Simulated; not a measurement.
# Zn₄HO₄: single-point calculation

The run: single-point calculation of Zn₄HO₄ (defect cell, 9 atoms in the cell). Method and program: DFT PBEsol, scalar-relativistic, plane waves, PAW, PAW set soft_1, no spin polarisation.

The structure derives from a Materials Project entry. Figures and captions count atoms from 1; the log counts them from 0 in places.

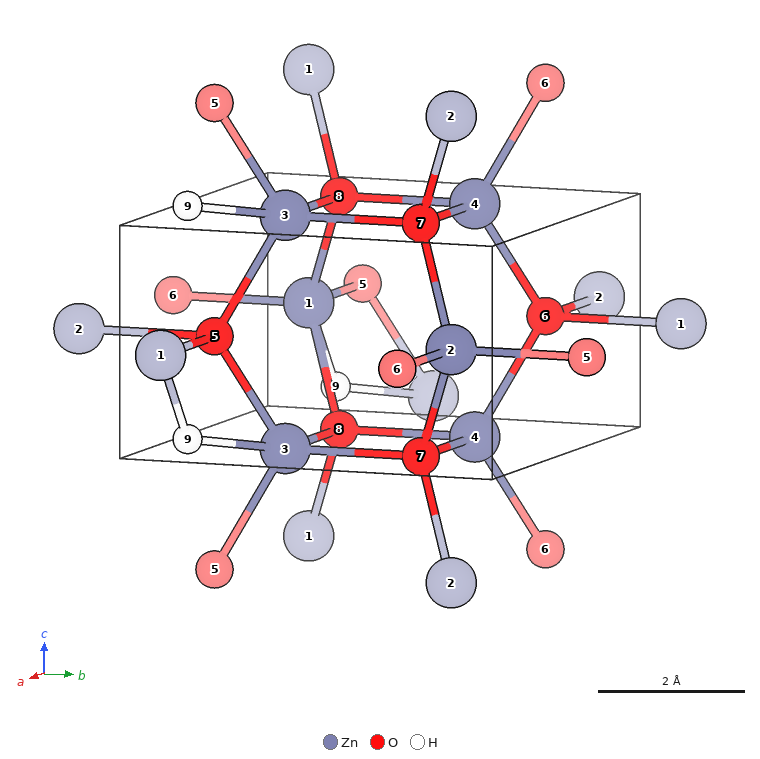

*The structure (ball-and-stick view of the cell of the calculation, seen slightly off an axis; neighbours outside the cell are drawn fainter; atoms are numbered from 1 in the order of the input).*

Input file:
```yaml
crystal:
  lattice:
    - [5.5148137916, 0.0, 0.0]
    - [0.0, 5.5148137916, 0.0]
    - [0.0, 0.0, 3.2430062931]
  atoms:
    - { symbol: Zn, position: [0.182065724, 0.182065724, 0.5] }
    - { symbol: Zn, position: [0.817934276, 0.817934276, 0.5] }
    - { symbol: Zn, position: [0.682065724, 0.317934276, 0.0] }
    - { symbol: Zn, position: [0.317934276, 0.682065724, 0.0] }
    - { symbol: O, position: [0.8180023132, 0.1819976868, 0.5] }
    - { symbol: O, position: [0.1819976868, 0.8180023132, 0.5] }
    - { symbol: O, position: [0.6819976868, 0.6819976868, 0.0] }
    - { symbol: O, position: [0.3180023132, 0.3180023132, 0.0] }
    - { symbol: H, position: [1.0000405349, 0.1819976868, 0.1] }
basis:
  ecutwfc: 420
kpoints:
  mp_grid: { grid: [4, 4, 8] }
hamiltonian:
  xc: pbesol
  pseudopotentials: { kind: paw, paw: { folder: soft_1 } }
scf:
  occupations: { method: gaussian, width: 0.05 }
output:
  forces: true
  stress: true
  eigenvalues: true
  write_density: true
  write_potential: true
  elf: true
  volumetric_format: npy
```

Machine: 4 threads of Arm Neoverse N1, 98 GiB of memory available, shared host.

Run as:
```bash
dft run input.yaml --threads 4 --pin off --max-ram 8192MiB --backend cpu --events-out ev --progress --plain --runs-dir out
```

Output:
```
Warning: [file] the record states the generating functional pbe (its physics header spells it `PBE`), which answers neither for hamiltonian.xc's functional nor for the pbesol family's — results may be inconsistent (PPs are generated against a specific XC)
Warning: [file] the record states the generating functional pbe (its physics header spells it `PBE`), which answers neither for hamiltonian.xc's functional nor for the pbesol family's — results may be inconsistent (PPs are generated against a specific XC)
Warning: [file] the record states the generating functional pbe (its physics header spells it `PBE`), which answers neither for hamiltonian.xc's functional nor for the pbesol family's — results may be inconsistent (PPs are generated against a specific XC)
Engine: dft, aarch64-unknown-linux-gnu
Pseudopotentials: kind: paw
Pseudopotential: Zn, paw, valence charge 12, recommended cutoff 420 eV (normal), [file]
Pseudopotential: O, paw, valence charge 6, recommended cutoff 420 eV (normal), [file]
Pseudopotential: H, paw, valence charge 1, recommended cutoff 420 eV (normal), [file]
Functional definition: PBEsol
  exchange = pbesol_x
  correlation = pbesol_c
Crystal: 9 atoms, lattice volume = 98.630 Å³
Basis set: ecut = 420 eV, 1935 PW (Γ), exchange–correlation on 80×80×48 points (8 copies of the dense FFT grid, shifted against one another)
Bands: 46, of which v1, the nominal top of the filled ones, is band 37 counted from 1 (36 counted from 0)
Symmetry: 1 space group operations
Space group: P1 (ITA 1), of the structure as read, at distance tolerance 4.6e-5 Å
k-points: 68 of 128 (time reversal used)
Non-local potential: Zn, projectors of the file, l = 0: 2, l = 1: 2, l = 2: 3, l = 3: 1
Non-local potential: O, projectors of the file, l = 0: 2, l = 1: 2, l = 2: 1
Non-local potential: H, projectors of the file, l = 0: 2, l = 1: 1
PAW form: soft (Blöchl's): semilocal exchange-correlation on the pseudo side does not see the compensation charge
PAW frozen core: Zn, regenerated for the run's functional, and the local potential with it (the file was generated under x = pbe(κ = 0.804, μ = 0.2195149727645171), c = pbe(β = 0.06672455060314922))
PAW frozen core: O, regenerated for the run's functional, and the local potential with it (the file was generated under x = pbe(κ = 0.804, μ = 0.2195149727645171), c = pbe(β = 0.06672455060314922))
PAW one-centre angular grid: Zn, 590 points (default); XC on 64 Gauss nodes
PAW one-centre angular grid: O, 110 points (default); XC on 64 Gauss nodes
PAW one-centre angular grid: H, 110 points (default); XC on 64 Gauss nodes
Initial density: superposition of atomic densities (chi_scale 0.1, normalization cell, long waves kept (reshape's long-wave potential 0.02 eV rms))
Initial wavefunctions: pseudopotential atomic-orbital guess
Functional: x = pbesol(κ = 0.804, μ = 0.12345679012345678), c = pbesol(β = 0.046)
SCF iter   1: F=—  HF=-15383.238130 eV  |F-HF|=—  |Δ(HF+E_count)|=         —  Δρ=1.09e-1  dr2=6.39e0  ethr=3.10e-3  ⟨swp⟩=6.2  Hψ=14418  notcnv=0  defer=7
preconditioner: auto → Resta (q_TF=auto, 2.595 Å⁻¹)  ε∞=6.2  [insulator: Δε(μ)=0.055 eV  Ē_g=13.998 eV  σ=0.050 eV  W_gap=0.55  n_scr=38 (ndim 8)  ℏωp=31.9 eV  f_vac=0.003  D(μ)=1.24/eV (n_scr^D=4)  ε∞_Penn≈6.2]
SCF iter   2: F=—  HF=-15381.540309 eV  |F-HF|=—  |Δ(HF+E_count)|=    1.70e0  Δρ=2.29e-2  dr2=4.22e-1  ethr=3.10e-3  ⟨swp⟩=3.0  Hψ=6581  notcnv=0  defer=215
SCF iter   3: F=—  HF=-15381.334828 eV  |F-HF|=—  |Δ(HF+E_count)|=   2.05e-1  Δρ=1.63e-2  dr2=2.49e-1  ethr=5.78e-4  ⟨swp⟩=2.0  Hψ=6319  notcnv=0  defer=211
SCF iter   4: F=—  HF=-15381.321671 eV  |F-HF|=—  |Δ(HF+E_count)|=   1.32e-2  Δρ=7.03e-3  dr2=3.80e-2  ethr=3.41e-4  ⟨swp⟩=2.8  Hψ=5662  notcnv=0  defer=211
SCF iter   5: F=—  HF=-15381.334337 eV  |F-HF|=—  |Δ(HF+E_count)|=   1.27e-2  Δρ=2.30e-3  dr2=4.92e-3  ethr=5.20e-5  ⟨swp⟩=2.0  Hψ=6241  notcnv=0  defer=224
SCF iter   6: F=—  HF=-15381.333778 eV  |F-HF|=—  |Δ(HF+E_count)|=   5.59e-4  Δρ=1.18e-3  dr2=9.52e-4  ethr=6.75e-6  ⟨swp⟩=2.0  Hψ=5135  notcnv=0  defer=224
SCF iter   7: F=—  HF=-15381.333744 eV  |F-HF|=—  |Δ(HF+E_count)|=   3.38e-5  Δρ=4.52e-4  dr2=1.83e-4  ethr=1.30e-6  ⟨swp⟩=2.0  Hψ=5046  notcnv=0  defer=224
SCF iter   8: F=—  HF=-15381.333910 eV  |F-HF|=—  |Δ(HF+E_count)|=   1.66e-4  Δρ=1.26e-4  dr2=9.39e-6  ethr=2.51e-7  ⟨swp⟩=2.0  Hψ=5077  notcnv=0  defer=224
SCF iter   9: F=—  HF=-15381.333897 eV  |F-HF|=—  |Δ(HF+E_count)|=   1.34e-5  Δρ=6.71e-5  dr2=2.62e-6  ethr=1.29e-8  ⟨swp⟩=2.0  Hψ=5115  notcnv=0  defer=224
SCF iter  10: F=—  HF=-15381.333896 eV  |F-HF|=—  |Δ(HF+E_count)|=   9.29e-7  Δρ=2.46e-5  dr2=5.07e-7  ethr=3.59e-9  ⟨swp⟩=2.0  Hψ=5115  notcnv=0  defer=224
SCF iter  11: F=-15381.333896 eV  HF=-15381.333896 eV  |F-HF|=3.88e-9  |Δ(HF+E_count)|=   8.07e-8  Δρ=6.43e-6  dr2=5.61e-8  ethr=1.37e-10  ⟨swp⟩=15.6  Hψ=25785  notcnv=0
SCF 1 converged in 11 iterations: F = -15381.333896 eV  dr2 = 5.61e-8
  greatest PAW one-centre occupation: 0.988 electrons in one spin orbital (limit 2), on the Zn atom at site 0 (counted from 0), in its partial waves of l = 2
```

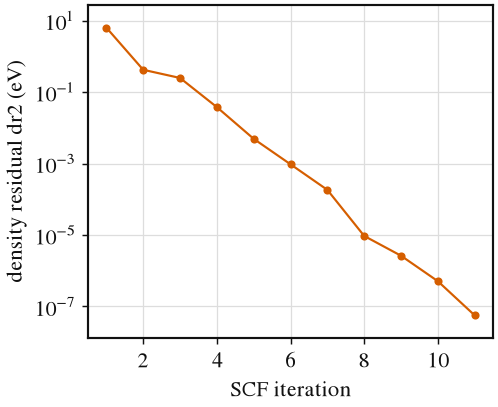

*Convergence of the self-consistent field: density residual dr2 against the SCF iteration.*

The residual falls at every step.

```
SCF converged after 11 iterations
Free energy (F): -15381.333896 eV
Harris-Foulkes:  -15381.333896 eV  (|F-HF|=3.88e-9)
Internal energy: -15381.332699 eV  (E = F + TS)
E sigma→0 (E₀):  -15381.333297 eV
Entropy (-TS):   -0.001197 eV (-0.133 meV/atom)
Fermi energy:    8.794509 eV
--- Per-component energies (eV) ---
  E_band       = 93.145581
  E_kinetic    = 1275.974776
  E_local      = -9136.154986  (includes V_loc(G=0)·N_el)
  E_nonlocal   = 3511.783658
  E_hartree    = 3440.390302
  E_xc         = -601.057130
  E_vxc        = -577.907119  (∫ρ·V_xc dr)
  E_paw        = -8074.282022  (= ΣΔE_a)
  E_vpaw       = -1861.335296  (= ΣTr[D̂ρ^β])
  E_aug_tail   = 0.001349  (compensation charges beyond the density's cutoff)
  E_ewald      = -5801.319221
  E_core_change = 3.330575  (= ΣΔE_core)
  E_smearing   = -0.001197  (= −TS)
  E_closure    = -0.000000  (closes the sum)
  Σ components = -15381.333896   (vs F -15381.333896, Δ=0.00e0)
--- Forces (eV/Å), atoms counted from 1 ---
  atom   1  Zn     0.82663341    -0.09068198     0.97132894
  atom   2  Zn     0.02147498    -0.22828019     0.03672206
  atom   3  Zn    -0.30666340     0.38538167    -0.10270278
  atom   4  Zn    -0.01390410     0.20202125    -0.00667068
  atom   5  O     -0.61422441    -0.15253807     0.33456789
  atom   6  O      0.09277305    -0.17990395     0.06964008
  atom   7  O     -0.06064562    -0.07421335     0.02583700
  atom   8  O      0.74864938     0.20538842    -0.39321764
  atom   9  H     -0.69409951    -0.06719198    -0.93550473
  max |Σ_I F_I| component: 1.82e-5 eV/Å
--- Stress (GPa, compression-positive) ---
        6.478710       0.056592       0.313555
        0.056592       3.353391      -0.895651
        0.313555      -0.895651       8.114923
  P = ⅓ Tr σ = 5.9823 GPa (59.823 kbar)
--- Band table (eV; the first three rows and the last of 68) ---
  k-point 0: bands = ["-11.5743", "-10.8148", "-10.5162", "-10.2779", "-0.5448", "0.3881", "0.4992", "0.8712", "0.9814", "0.9975", "1.1747", "1.2497", "1.3926", "1.6566", "1.6979", "1.8307", "1.8794", "1.9688", "2.0485", "2.1503", "2.2756", "2.4250", "2.5249", "2.5451", "2.5968", "3.0703", "3.1444", "3.3267", "4.1649", "5.4519", "5.7582", "5.8362", "6.2170", "6.3901", "6.6006", "6.6753", "6.8290", "9.9585", "11.8981", "12.6874", "13.9323", "14.6108", "15.3514", "15.9984", "16.9669", "18.2336"]
  k-point 1: bands = ["-11.5054", "-10.7897", "-10.4789", "-10.2615", "-0.4884", "0.4082", "0.5151", "0.8906", "0.9965", "1.0598", "1.1614", "1.2821", "1.3856", "1.6435", "1.7234", "1.7748", "1.8901", "2.0043", "2.0311", "2.1021", "2.3360", "2.4042", "2.5197", "2.5266", "2.7714", "3.0960", "3.1824", "3.3525", "3.7253", "5.2138", "5.3621", "5.5028", "5.9821", "6.1469", "6.4958", "6.5510", "7.4645", "10.3965", "12.3273", "13.0462", "13.9772", "14.6359", "15.2163", "16.0032", "16.9439", "17.8612"]
  k-point 2: bands = ["-11.3243", "-10.7376", "-10.3849", "-10.2246", "-0.5091", "0.5446", "0.6998", "0.8567", "1.0487", "1.1340", "1.2448", "1.3631", "1.4217", "1.5825", "1.7444", "1.8139", "1.9117", "2.0185", "2.0614", "2.0829", "2.3359", "2.3756", "2.4505", "2.5040", "2.7422", "3.0840", "3.2054", "3.3366", "3.5736", "4.5259", "4.8077", "4.8549", "5.3564", "5.8761", "6.1938", "6.2609", "8.4761", "11.1151", "13.3018", "13.6470", "14.0616", "14.7729", "14.8000", "15.9767", "16.7389", "17.2601"]
  k-point 67: bands = ["-10.9693", "-10.6945", "-10.2171", "-10.2134", "-1.0528", "0.4127", "0.6315", "0.6758", "1.0466", "1.1599", "1.2199", "1.2655", "1.4317", "1.4928", "1.5392", "1.5676", "2.0458", "2.1463", "2.2247", "2.3145", "2.3586", "2.4372", "2.5585", "2.6071", "2.7718", "2.8411", "3.1396", "3.2227", "4.4475", "4.5150", "5.0733", "5.2494", "5.3067", "5.3420", "5.5666", "5.5768", "8.9052", "12.1161", "12.2094", "12.5926", "14.0927", "14.5450", "14.8664", "15.3183", "16.1367", "17.0099"]
```

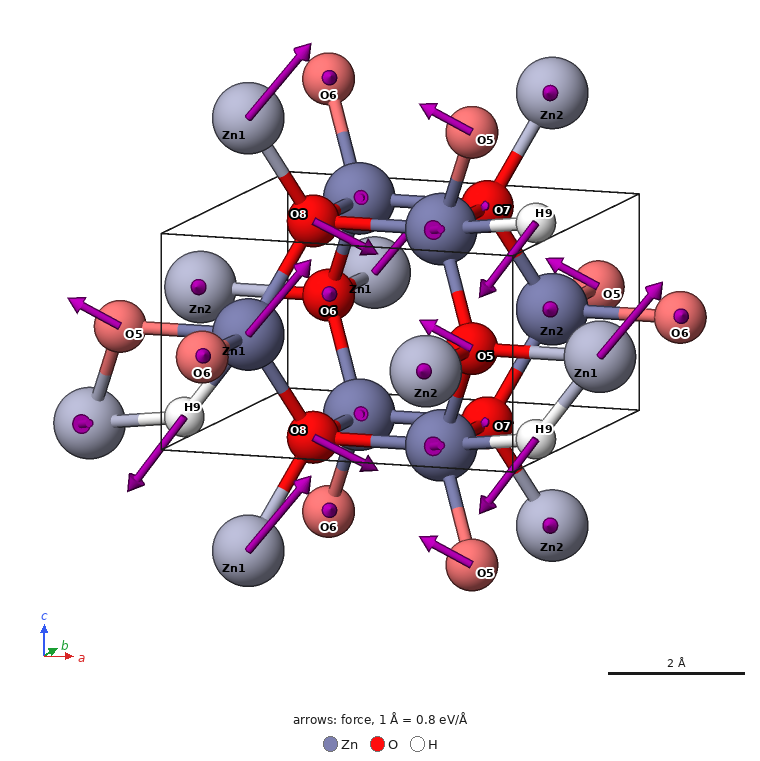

*Forces on the atoms as pink arrows (ball-and-stick view of the cell of the calculation, seen slightly off an axis; neighbours outside the cell are drawn fainter; atoms are numbered from 1 in the order of the input).*

The largest act on Zn1 (1.28 eV/Å); H9 (1.17 eV/Å); O8 (0.87 eV/Å); O5 (0.72 eV/Å), among others. The geometry is not a stationary point of this energy.

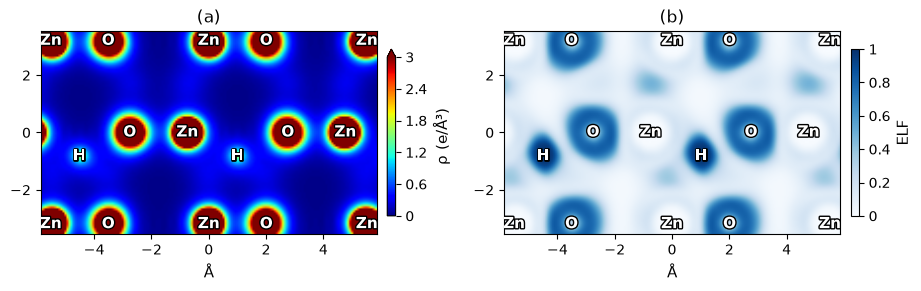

*(a) valence pseudo-density; (b) ELF on the (011) plane of the calculation cell.*

The section cuts through Zn, O and H sites. Zn–O (2.01 Å): the density is about 0.58 e/Å³ at the midpoint; the ELF is about 0.20 at the midpoint; a polar contact without a shared pair, in a metal. Away from the nuclei the density in this plane falls to 0.02 e/Å³ at its lowest. The fields are those of the smooth PAW valence density.

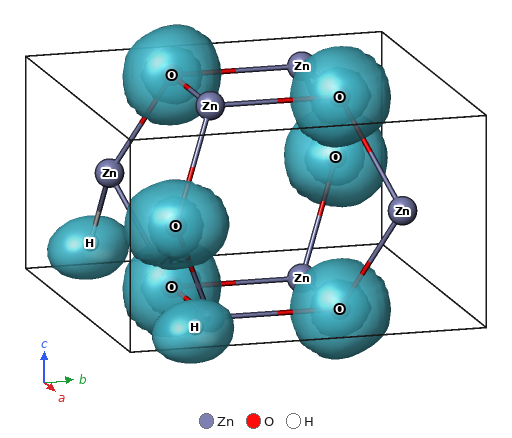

*Isosurface of the ELF at 0.75 (cyan), seen slightly off an axis. Core shells and regions of very low density are left out. Sticks mark near contacts. The outline is the calculation cell.*

Values along the shortest contacts: Zn–H (1.64 Å): the ELF climbs to about 1 towards the hydrogen, as it does in any bond to H. Zn–O (1.94 Å): the ELF is about 0.25 at the midpoint; no shared pair; the contact is polar.

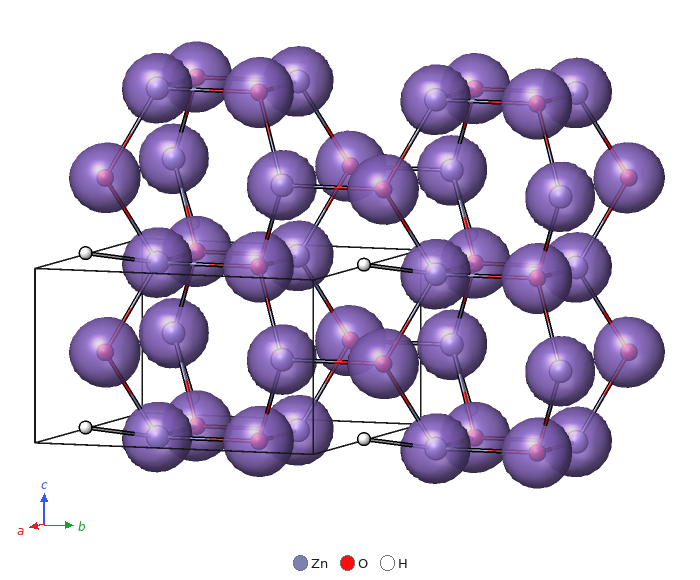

*Isosurface of the valence charge density (pseudo) at 1.5 e/Å³ (purple), seen slightly off an axis. Sticks mark near contacts. The outline is the calculation cell.*

At this value the density breaks into separate islands; it holds about 65 % of the electrons treated as valence. It is pinched off along the Zn–H (1.64 Å), Zn–O (1.94 Å) and Zn–O (2.01 Å) contacts. On the grid the lowest density along these lines, outside the cores, is 0.57 e/Å³ (Zn–H, 1.64 Å), 0.64 e/Å³ (Zn–O, 1.94 Å) and 0.55 e/Å³ (Zn–O, 2.01 Å).

Summary:

```csv
quantity,value
outcome,converged
electrons treated,73
free energy,−15381.3339 eV
Fermi energy,8.795 eV
gap on the k-point mesh,none (metallic)
pressure,5.98 GPa
largest force (length of the vector),1.279 eV/Å
wall time,27 s (CPU time 1.7 min)
peak memory,0.53 GiB
```

Remarks:

Warnings of the run: the PAW datasets were made with another functional. The cell holds an odd number of electrons but the run has no spin polarisation, so it comes out as a metal.
